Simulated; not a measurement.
Geometry relaxation, with input and output: H2O

H2O, computed with RKS PBE0-D4/def2-TZVP.

Figures and captions count atoms from 1; the log counts them from 0 in places.

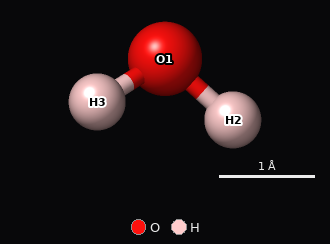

**Figure 1.** The structure as given in the input (ball-and-stick view, seen at a tilt; atoms are numbered from 1 in the order of the input). Bond lengths as drawn: H–O 0.96 Å.

### Input
```yaml
crystal:
  periodic: [false, false, false]
  atoms:
    - {symbol: O, position_ang: [1.422051, 2.834122, 0.088760]}
    - {symbol: H, position_ang: [1.741660, 2.233983, 0.767695]}
    - {symbol: H, position_ang: [0.477945, 2.899738, 0.254811]}
basis:
  gaussian: {orbitals: def2-TZVP}
hamiltonian: {xc: pbe0, dispersion: d4}
relax: {f_tol: 0.005, max_steps: 200}
```

Machine: 8 threads of Intel Xeon, 31 GiB of memory available, shared host.

Launch command:
```bash
dft run in.yaml --threads 8 --pin off --events-out ev --progress --plain --max-ram 19148MiB
```

### What the program printed
```
Functional definition: PBE0
  name "PBE0"
  cite "Adamo & Barone, J. Chem. Phys. 110, 6158 (1999) doi:10.1063/1.478522"
  cite "Perdew, Burke & Ernzerhof, Phys. Rev. Lett. 77, 3865 (1996) doi:10.1103/PhysRevLett.77.3865"
  parent pbe
  parameter a = 0.25
  parameter kappa = 0.804
  parameter beta = 0.06672455060314922
  exchange = (1 - a)*pbe_x(kappa = kappa, mu = beta*pi^2/3) + a*exact_x
  correlation = pbe_c(beta = beta)
239 factors; their error is unknown
mean field evaluation 1: about -2074.4270 eV, gradient 5.0e1 eV
mean field evaluation 2: about -2069.6146 eV, gradient 7.2e1 eV
mean field evaluation 4: about -2078.3291 eV, gradient 1.6e-1 eV
mean field evaluation 8: about -2078.3326 eV, gradient 2.6e-1 eV
mean field -2078.33268620 eV, -76.3773174733 hartree, gradient 1.3e-5 eV, S^2 0.000000; 0 other end points of the search recorded, 0 dependent functions left out
the calculation of the forces begins
reference -2078.33270026 eV, -76.3773179901 hartree; 5, 5 occupied and 38, 38 virtual orbitals, 239 factors
relax step   1: F+E_penalty+E_count = -2078.33695019 eV  Δ(F+E_penalty+E_count) = +0.000e0 eV  max|allowed force component| = 1.010e-1 eV/Å  Δτ_max = 0.0000 Å  (23 SCF iters, accepted)
these checks for a lower state are left out or cut short: starts, cluster_reference, orbital_swaps, neighbouring_geometries, increment
239 factors; their error is unknown
mean field evaluation 16: about -2078.3293 eV, gradient 2.8e-1 eV
mean field -2078.33294386 eV, -76.3773269423 hartree, gradient 1.2e-5 eV, S^2 0.000000; 0 other end points of the search recorded, 0 dependent functions left out
the calculation of the forces begins
reference -2078.33295790 eV, -76.3773274582 hartree; 5, 5 occupied and 38, 38 virtual orbitals, 239 factors
relax step   2: F+E_penalty+E_count = -2078.33720405 eV  Δ(F+E_penalty+E_count) = -2.539e-4 eV  max|allowed force component| = 5.301e-2 eV/Å  Δτ_max = 0.0016 Å  (28 SCF iters, accepted)
these checks for a lower state are left out or cut short: starts, cluster_reference, orbital_swaps, neighbouring_geometries, increment
239 factors; their error is unknown
mean field -2078.33307242 eV, -76.3773316666 hartree, gradient 1.2e-5 eV, S^2 0.000000; 0 other end points of the search recorded, 0 dependent functions left out
the calculation of the forces begins
reference -2078.33308643 eV, -76.3773321814 hartree; 5, 5 occupied and 38, 38 virtual orbitals, 239 factors
relax step   3: F+E_penalty+E_count = -2078.33732877 eV  Δ(F+E_penalty+E_count) = -1.247e-4 eV  max|allowed force component| = 1.268e-2 eV/Å  Δτ_max = 0.0024 Å  (27 SCF iters, accepted)
these checks for a lower state are left out or cut short: starts, cluster_reference, orbital_swaps, neighbouring_geometries, increment
239 factors; their error is unknown
mean field evaluation 32: about -2078.3294 eV, gradient 2.6e-1 eV
mean field -2078.33307680 eV, -76.3773318277 hartree, gradient 1.2e-5 eV, S^2 0.000000; 0 other end points of the search recorded, 0 dependent functions left out
the calculation of the forces begins
reference -2078.33309081 eV, -76.3773323424 hartree; 5, 5 occupied and 38, 38 virtual orbitals, 239 factors
relax step   4: F+E_penalty+E_count = -2078.33733263 eV  Δ(F+E_penalty+E_count) = -3.867e-6 eV  max|allowed force component| = 1.692e-4 eV/Å  Δτ_max = 0.0003 Å  (26 SCF iters, accepted)
```

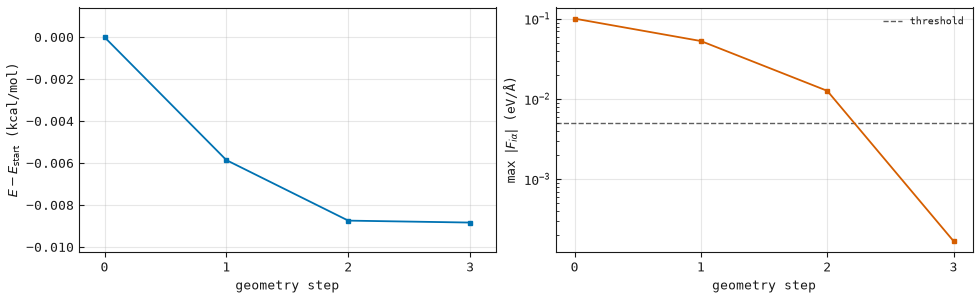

**Figure 2.** Progress of the relaxation, step by step (the first geometry is step 0 here and step 1 in the log). Over 3 geometry steps the energy falls by 0.01 kcal/mol. The largest force component goes from 0.1 to 0.00017 eV/Å. The atoms keep their places after the best rigid fit (all moves are under 0.005 Å).

```
239 factors; their error is unknown
mean field -2078.33307680 eV, -76.3773318277 hartree, gradient 1.2e-5 eV, S^2 0.000000; 1 other end points of the search recorded, 0 dependent functions left out
the calculation of the forces begins
reference -2078.33309081 eV, -76.3773323424 hartree; 5, 5 occupied and 38, 38 virtual orbitals, 239 factors
Total energy: -2078.33734664 eV, -76.3774887413 hartree
Atom 0 at     1.420070     2.832414     0.091456 Å, force    -0.000142    -0.000029     0.000074 eV/Å
Atom 1 at     1.744933     2.233637     0.767270 Å, force    -0.000028     0.000043    -0.000048 eV/Å
Atom 2 at     0.476652     2.901792     0.252540 Å, force     0.000169    -0.000015    -0.000026 eV/Å
Dipole moment:    -0.228078    -0.195204     0.308587 e Å
```

### Trajectory as extended XYZ (Å, eV, eV/Å), 4 frames, from step=1 to step=4
```
3
Properties=species:S:1:pos:R:3:forces:R:3 step=1 energy=-2078.33695
O     1.4221    2.8341    0.0888   -0.0733  -0.0641   0.1010
H     1.7417    2.2340    0.7677    0.0333   0.0342  -0.0523
H     0.4779    2.8997    0.2548    0.0400   0.0299  -0.0487
3
Properties=species:S:1:pos:R:3:forces:R:3 step=2 energy=-2078.33720
O     1.4212    2.8334    0.0899   -0.0389  -0.0336   0.0530
H     1.7429    2.2339    0.7675    0.0234   0.0148  -0.0250
H     0.4775    2.9005    0.2539    0.0156   0.0188  -0.0280
3
Properties=species:S:1:pos:R:3:forces:R:3 step=3 energy=-2078.33733
O     1.4200    2.8324    0.0915   -0.0051  -0.0053   0.0081
H     1.7452    2.2335    0.7674   -0.0075   0.0082  -0.0084
H     0.4764    2.9019    0.2524    0.0127  -0.0029   0.0003
3
Properties=species:S:1:pos:R:3:forces:R:3 step=4 energy=-2078.33733
O     1.4201    2.8324    0.0915   -0.0001   0.0000   0.0001
H     1.7449    2.2336    0.7673    0.0000   0.0000   0.0000
H     0.4767    2.9018    0.2525    0.0002   0.0000   0.0000
```

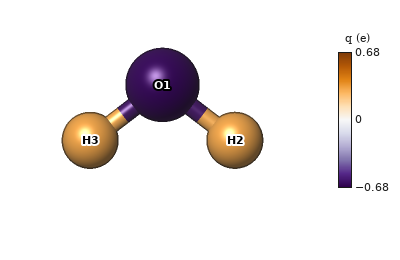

**Figure 3.** Mulliken charges, as the colour of each atom (ball-and-stick view, seen on its broad side; atoms are numbered from 1 in the order of the input; Mulliken charges depend strongly on the basis). By element: O −0.65 and H +0.32 e.

### Results in brief

- outcome: converged
- total energy: −2078.3373 eV
- mean-field energy: −2078.3331 eV
- dispersion energy: −0.0043 eV
- SCF solution under orbital rotations: stable
- largest force (length of the vector) at the end: under 0.001 eV/Å
- dipole moment: 2.07 D
- peak memory: 0.57 GiB

Cost: the PBE0-D4/def2-TZVP relaxation behind this (3 atoms in its input) took 0.35 s of wall time on 8 threads of Intel Xeon 6975P-C. The machine was shared with other jobs. The program was a development build.
